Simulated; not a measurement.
# Reflectivity of GaN

GaN, hexagonal, space group P6₃mc (No. 186), a = 3.197 Å and c = 5.207 Å. The run used PBE, for independent particles, on a mesh of 12 × 12 × 7 k-points with the bands interpolated in between, with Gaussian lines of 0.17 eV full width. The curve follows from the dielectric function for the field along the optic axis.

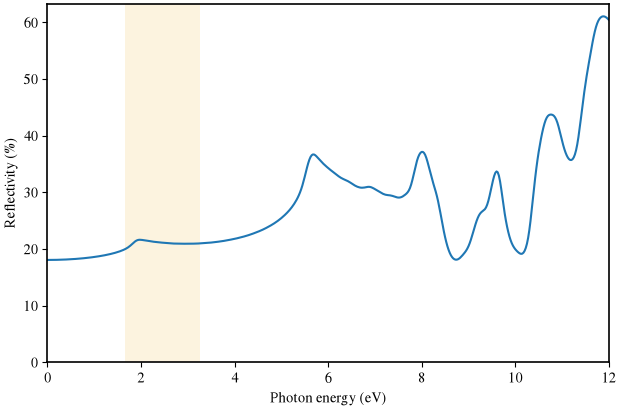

At normal incidence a surface in air reflects 18.6 % of light of 1.0 eV. Visible light is shaded.

The attraction between electron and hole is left out; it would move strength to lower energies. Local fields are left out too. Since PBE tends to underestimate gaps, a measured spectrum probably starts at higher energy, and what the run absorbs below the true gap is an error of the functional.

Unless a measurement is named, the values are calculated.

The run (SCF, optical response and bands, PBE, GaN, 4 atoms, k-mesh 8×8×5, cutoff 420 eV, dense mesh 12×12×7) took 37 s on 4 threads of Intel Xeon at 2.50GHz (Skylake/Cascade Lake), shared host.
